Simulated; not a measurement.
# Structure of HfV₂

HfV₂ in the cubic space group Fd3̄m; a = 7.385 Å. The picture shows the structure after relaxing cell and atoms with r²SCAN.

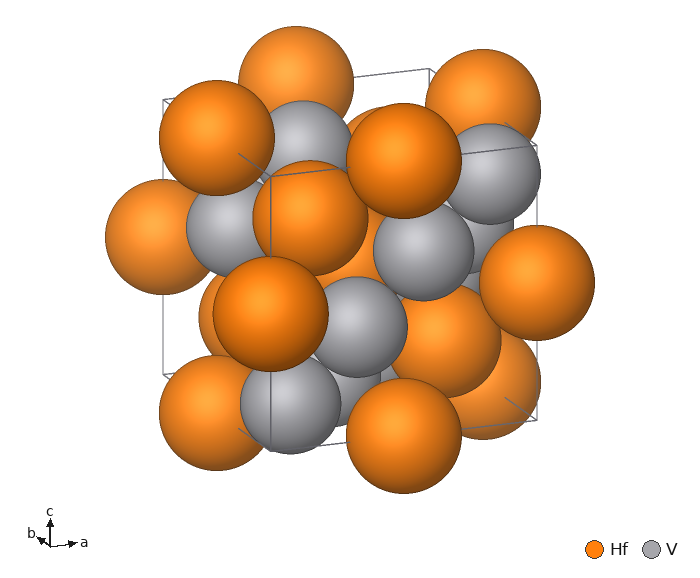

Balls are drawn so that nearest neighbours touch.

Around each Hf lie twelve V and four Hf, twelve at 3.06 Å and four at 3.20 Å. Around each V lie six V and six Hf, at the corners of a distorted icosahedron, six at 2.61 Å and six at 3.06 Å.

With 8 formula units in a cell of 402.8 Å³ the density is 9.25 g/cm³.

Measured cost: 71 s on 4 threads of Arm Neoverse V1, shared host (cell relaxation, r2SCAN, spin-polarised, HfV2, 6 atoms, k-mesh 8×8×8, cutoff 500 eV).
